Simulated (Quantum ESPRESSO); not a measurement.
# Infrared lines of CsBr

CsBr, cubic, space group Pm3̄m (No. 221), a = 4.387 Å. Zone-centre modes computed with PBE in Quantum ESPRESSO (a plane-wave cutoff of 748 eV and 8 × 8 × 8 k-points), at the computed lattice constants. Each line is drawn with a width of 4 cm⁻¹, chosen for the plot; the lines are those of transverse modes, and the longitudinal ones of polar modes lie higher.

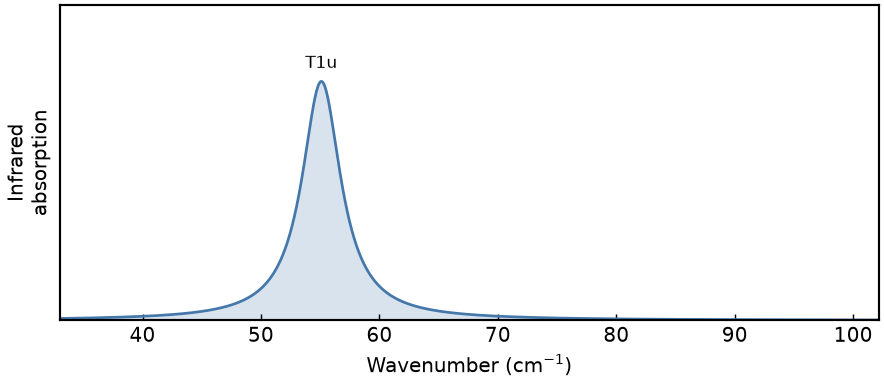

With two atoms in the primitive cell there are 3 optical modes. The two transverse ones lie at 55.1 cm⁻¹; the longitudinal one is lifted by its electric field.

Wall times in the study that this comes from, which may hold more runs than are used here (PBE, CsBr, 2 atoms, k-mesh 8×8×8, cutoff 55 Ry), on shared hosts:

| program | run | q-mesh | hardware | wall time |
| --- | --- | --- | --- | --- |
| Quantum ESPRESSO's pw.x | SCF | – | 4 MPI ranks of Arm Neoverse V2 | 7.3 s |
| Quantum ESPRESSO's ph.x | phonons by linear response | 4×4×4 | 4 MPI ranks of Arm Neoverse V2 | 34 min |
| Quantum ESPRESSO's dynmat.x | zone-centre modes, IR and Raman | – | 1 thread of Arm Neoverse V2 | 0.45 s |

Each time is that of one step. Some steps read the files of earlier runs, which need not all be listed here.

[This study's Quantum ESPRESSO runs used version 7.5.]
